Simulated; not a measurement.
# The band structure of SnO₂

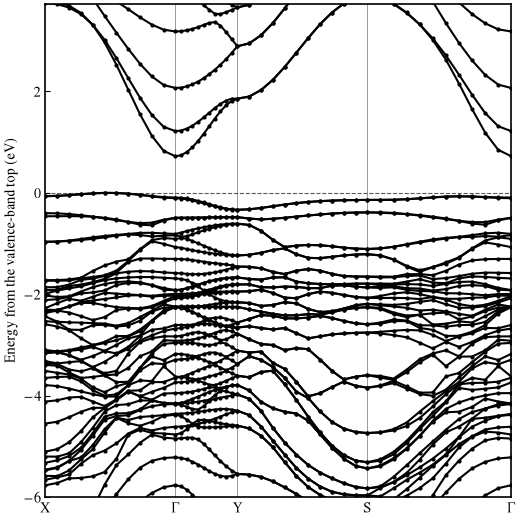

A slab with the composition SnO₂, 12.9 Å thick, a = 3.187 Å and b = 6.701 Å in the plane. These bands were computed with PBE (a plane-wave cutoff of 420 eV and 14 × 8 × 1 k-points). Dots are the computed points. Zero is the top of the valence band.

Along this path the valence-band top lies between X and Γ (about 45 % of the way from X) and the conduction-band bottom at Γ. The gap between them is 0.72 eV and indirect; the smallest vertical gap is 0.81 eV, at Γ. Spin–orbit coupling is left out.

```
point  highest filled (eV)  lowest empty (eV)  difference (eV)
    X                −0.07               3.74             3.81
    Γ                −0.09               0.72             0.81
    Y                −0.33               1.86             2.19
    S                −0.14               3.89             4.03
```

Some of these levels lie outside the frame of the plot.

Measured cost: 68 s on 4 threads of AMD EPYC 9R14 (Zen 4), shared host (SCF, fields at the nuclei and bands, PBE, SnO2, 24 atoms, k-mesh 14×8×1, cutoff 420 eV).
